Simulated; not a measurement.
# Si on the Ge site in Ge₃N₄: how the atoms around it move

Si on the Ge site in Ge₃N₄, a crystal with space group P6₃/m: charge state +1, in a supercell of 56 atoms whose total spin moment was set to 1 μB. The atoms were relaxed with PBEsol.

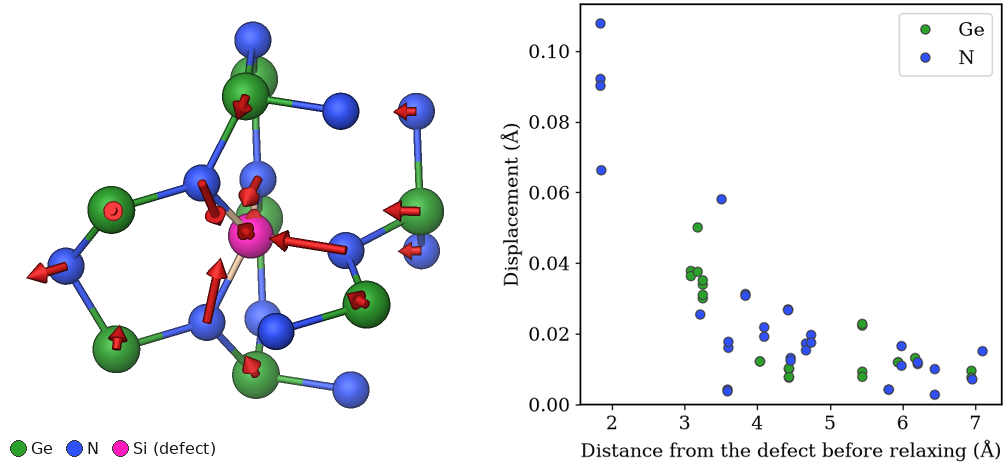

Left: the surroundings of the defect before relaxing, with arrows 14 times as long as the displacements. Right: how far each other atom moves.

The nearest neighbours of the Si atom are four N. Their distance from it shrinks from 1.84 to 1.75 Å on average. The largest displacement of another atom is 0.11 Å; beyond 4.0 Å, half the shortest distance between a defect and its periodic image, no atom moves by more than 0.03 Å.

Cost of the run (relaxation of atoms, PBEsol, spin-polarised, SiGe23N32, 56 atoms, charge +1, k-mesh 1×1×1, cutoff 420 eV): 3.7 min of wall time on 4 threads of Arm Neoverse V1, shared host.
